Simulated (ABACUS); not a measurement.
**Single-point calculation at one volume of an equation of state, with input and output: Ir (part 1 of 2)**

The run: single-point calculation at one volume of an equation of state of Ir (1 atom in the cell). Method and program: Kohn-Sham DFT of a periodic cell, SCAN, SG15 ONCV 1.2 PBE, no spin polarisation (ABACUS 3.10.1).

The structure derives from an entry of the Crystallography Open Database. It belongs to a series of runs on one base structure; here: volume scaled by 0.98.

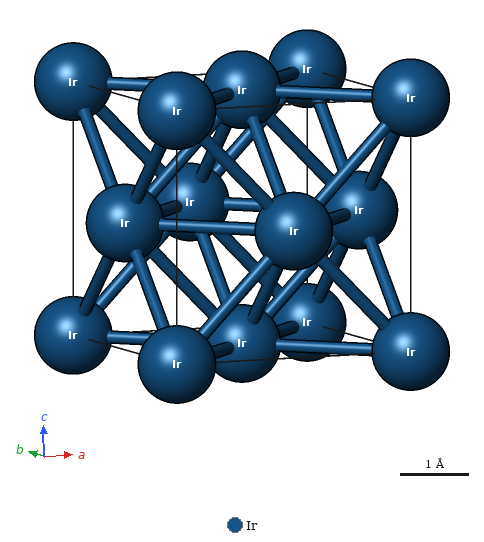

**Figure 1.** The structure (ball-and-stick view of the cell 4 times as large as that of the calculation, set on its symmetry axes, seen slightly off an axis).

### Key numbers

```tsv
quantity	value
outcome	converged
space group (tolerance 0.01 Å)	Fm-3m (225)
electrons treated	17
free energy	−2890.3674 eV
Fermi energy	26.563 eV
gap on the k-point mesh	none (metallic)
pressure	6.85 GPa
largest force (length of the vector)	under 0.001 eV/Å
hardware	4 threads of Intel Xeon @ 2.50GHz (Skylake/Cascade Lake), 12 GiB of memory available, shared host
```

### Remarks

Spin–orbit coupling is left out, which matters for Ir. The cell is under a pressure of 6.8 GPa at this level, so it is not at its equilibrium volume.

### The input
```python
"""ABACUS run from a structure file: ASE reads it, the script writes STRU, KPT and INPUT."""
import re
import subprocess
from ase.io import read
from ase.units import Bohr

atoms = read("Ir.cif")
atoms = atoms[(-atoms.numbers).argsort(kind="stable")]  # ABACUS lists atoms element by element
pseudo = {'Ir': 'Ir_ONCV_PBE-1.2.upf'}
orbital = {}
magmoms = None
kmesh = [8, 8, 8]
params = {
    'suffix': 'Ir',
    'calculation': 'scf',
    'basis_type': 'pw',
    'pseudo_dir': './',
    'symmetry': 1,
    'dft_functional': 'scan',
    'ecutwfc': 79,
    'pseudo_rcut': 7,
    'nspin': 1,
    'nbands': 13,
    'ks_solver': 'dav',
    'smearing_method': 'fd',
    'smearing_sigma': 0.00367493,
    'scf_thr': 1e-08,
    'scf_nmax': 100,
    'mixing_type': 'broyden',
    'mixing_beta': 0.7,
    'cal_force': 1,
    'cal_stress': 1,
    'mixing_tau': 1,
    'kpar': 4,
}

symbols = atoms.get_chemical_symbols()
elements = list(dict.fromkeys(symbols))
lines = ["ATOMIC_SPECIES"] + [f"{e} {atoms.get_masses()[symbols.index(e)]:.4f} {pseudo[e]}" for e in elements]
if orbital:
    lines += ["", "NUMERICAL_ORBITAL"] + [orbital[e] for e in elements]
lines += ["", "LATTICE_CONSTANT", f"{1 / Bohr:.10f}", "", "LATTICE_VECTORS"]
lines += [" ".join(f"{x:.10f}" for x in v) for v in atoms.cell]
lines += ["", "ATOMIC_POSITIONS", "Direct"]
for e in elements:
    lines += ["", e, "0.0", str(symbols.count(e))]
    for i, p in enumerate(atoms.get_scaled_positions(wrap=False)):
        if symbols[i] == e:
            mag = "" if magmoms is None else " mag " + " ".join(str(x) for x in (magmoms[i] if isinstance(magmoms[i], list) else [magmoms[i]]))
            lines.append(" ".join(f"{x:.10f}" for x in p) + " 1 1 1" + mag)
open("STRU", "w").write("\n".join(lines) + "\n")
open("KPT", "w").write("K_POINTS\n0\nGamma\n%d %d %d 0 0 0\n" % tuple(kmesh))
open("INPUT", "w").write("INPUT_PARAMETERS\n" + "".join(f"{k:<20s}{v}\n" for k, v in params.items()))

done = subprocess.run(['mpirun', '-np', '4', 'abacus'])
if done.returncode:
    raise SystemExit(done.returncode)
log = open("OUT.Ir/running_scf.log").read()
print("final energy (eV):", re.findall(r"FINAL_ETOT_IS (\S+)", log))
```

### File Ir.cif
```
data_Ir
_cell_length_a 2.69088529
_cell_length_b 2.69088529
_cell_length_c 2.69088529
_cell_angle_alpha 60.00000000
_cell_angle_beta 60.00000000
_cell_angle_gamma 60.00000000
_space_group_name_H-M_alt 'P1'
_space_group_name_Hall 'P 1'
_space_group_IT_number 1
loop_
_space_group_symop_operation_xyz
'x,y,z'
loop_
_atom_site_label
_atom_site_type_symbol
_atom_site_symmetry_multiplicity
_atom_site_Wyckoff_symbol
_atom_site_fract_x
_atom_site_fract_y
_atom_site_fract_z
_atom_site_occupancy
Ir1 Ir 1 a 0.0000000000 0.0000000000 0.0000000000 1
```

### File INPUT
```
INPUT_PARAMETERS
suffix              Ir
calculation         scf
basis_type          pw
pseudo_dir          ./
symmetry            1
dft_functional      scan
ecutwfc             79
pseudo_rcut         7
nspin               1
nbands              13
ks_solver           dav
smearing_method     fd
smearing_sigma      0.00367493
scf_thr             1e-08
scf_nmax            100
mixing_type         broyden
mixing_beta         0.7
cal_force           1
cal_stress          1
mixing_tau          1
kpar                4
```

### File STRU
```
ATOMIC_SPECIES
Ir 192.2170 Ir_ONCV_PBE-1.2.upf

LATTICE_CONSTANT
1.8897261258

LATTICE_VECTORS
2.6908852900 0.0000000000 0.0000000000
1.3454426450 2.3303750198 0.0000000000
1.3454426450 0.7767916733 2.1970986390

ATOMIC_POSITIONS
Direct

Ir
0.0
1
0.0000000000 0.0000000000 0.0000000000 1 1 1
```

### File KPT
```
K_POINTS
0
Gamma
8 8 8 0 0 0
```

Launch command:
```bash
OMP_NUM_THREADS=1 python run_abacus.py > log
```

### Log
```
ABACUS v3.10.1

               Atomic-orbital Based Ab-initio Computation at UStc

 ------------------------------------------------------------------------------------

 READING GENERAL INFORMATION
                           global_out_dir = OUT.Ir/
                           global_in_card = INPUT
                               pseudo_dir = ./
                              orbital_dir =
                                    DSIZE = 4
                                    GSIZE = 1

 READING UNITCELL INFORMATION
                                    ntype = 1
                  lattice constant (Bohr) = 1.88973
              lattice constant (Angstrom) = 1

 READING ATOM TYPE 1
                               atom label = Ir
                      L=0, number of zeta = 1
                      L=1, number of zeta = 1
                      L=2, number of zeta = 1
             number of atom for this type = 1

                        TOTAL ATOM NUMBER = 1
DIRECT COORDINATES
    atom                   x                   y                   z     mag                  vx                  vy                  vz
taud_Ir1            0.0000000000        0.0000000000        0.0000000000  0.0000        0.0000000000        0.0000000000        0.0000000000

                          Volume (Bohr^3) = 92.9752
                             Volume (A^3) = 13.7775

 Lattice vectors: (Cartesian coordinate: in unit of a_0)
             +2.69089                  +0                  +0
             +1.34544            +2.33038                  +0
             +1.34544           +0.776792             +2.1971
 Reciprocal vectors: (Cartesian coordinate: in unit of 2 pi/a_0)
            +0.371625           -0.214558           -0.151715
                   -0           +0.429115           -0.151715
                   +0                  -0           +0.455146
 The esolver type has been set to : ksdft_pw

                PAO radial cut off (Bohr) = 7

 Read in pseudopotential file is Ir_ONCV_PBE-1.2.upf
                     pseudopotential type = NC
          exchange-correlation functional = PBE
                 nonlocal core correction = 0
                        valence electrons = 17
                                     lmax = 3
                           number of zeta = 0
                     number of projectors = 8
                           L of projector = 0
                           L of projector = 0
                           L of projector = 1
                           L of projector = 1
                           L of projector = 2
                           L of projector = 2
                           L of projector = 3
                           L of projector = 3
 XC functional updated to : scan
          exchange-correlation functional = SCAN
     initial pseudo atomic orbital number = 0

 SETUP THE ELECTRONS NUMBER
            electron number of element Ir = 17
      total electron number of element Ir = 17
            AUTOSET number of electrons:  = 17
                           occupied bands = 9
                                   NBANDS = 13
                                   NLOCAL = 9

%%%%%%%%%%%%%%%%%%%%%%%%%%%%%%%%%%%%%%%%%%%%%%%%%%%%%%%%%%%%%%%%%%%%%%%%%%%%%%%%%%%%%%%%%%%%%%%%%%%%%%%%%%
 Warning: the number of valence electrons in pseudopotential > 9 for Ir: [Xe] 4f14 5d7 6s2
 Pseudopotentials with additional electrons can yield (more) accurate outcomes, but may be less efficient.
 If you're confident that your chosen pseudopotential is appropriate, you can safely ignore this warning.
%%%%%%%%%%%%%%%%%%%%%%%%%%%%%%%%%%%%%%%%%%%%%%%%%%%%%%%%%%%%%%%%%%%%%%%%%%%%%%%%%%%%%%%%%%%%%%%%%%%%%%%%%%

 SETUP THE PLANE WAVE BASIS
 energy cutoff for charge/potential (unit:Ry) = 316
            fft grid for charge/potential = [ 30, 30, 30 ]
                        fft grid division = [ 1, 1, 1 ]
        big fft grid for charge/potential = [ 30, 30, 30 ]
                                     nbxx = 27000
                                     nrxx = 27000

 SETUP PLANE WAVES FOR CHARGE/POTENTIAL
                    number of plane waves = 8801
                         number of sticks = 559

 PARALLEL PW FOR CHARGE/POTENTIAL
     PROC   COLUMNS(POT)             PW
        1            559           8801
 --------------- sum -------------------
        1            559           8801
                            number of |g| = 140
                                  max |g| = 28.3806
                                  min |g| = 0

----------- Double Check Mixing Parameters Begin ------------
mixing_type: broyden
mixing_beta: 0.7
mixing_gg0: 1
mixing_gg0_min: 0.1
mixing_ndim: 8
----------- Double Check Mixing Parameters End ------------

 LATTICE VECTORS: (CARTESIAN COORDINATE: IN UNIT OF A0)
             +2.69089                  +0                  +0
             +1.34544            +2.33038                  +0
             +1.34544           +0.776792             +2.1971
                       right hand lattice = 1
                                   NORM_A = 2.69089
                                   NORM_B = 2.69089
                                   NORM_C = 2.69089
                           ALPHA (DEGREE) = 60
                           BETA  (DEGREE) = 60
                           GAMMA (DEGREE) = 60

 The lattice vectors have been changed (STRU_SIMPLE.cif)

(for optimal symmetric configuration:)
                             BRAVAIS TYPE = 3
                     BRAVAIS LATTICE NAME = 03. Cubic F (face-centered)
                                    ibrav = 3
                                    IBRAV = 3
                                  BRAVAIS = FACE CENTERED CUBIC
                       LATTICE CONSTANT A = 3.80549
Original cell was already a primitive cell.
                        ROTATION MATRICES = 48
              PURE POINT GROUP OPERATIONS = 48
                   SPACE GROUP OPERATIONS = 48
                              POINT GROUP = O_h
               POINT GROUP IN SPACE GROUP = O_h
```
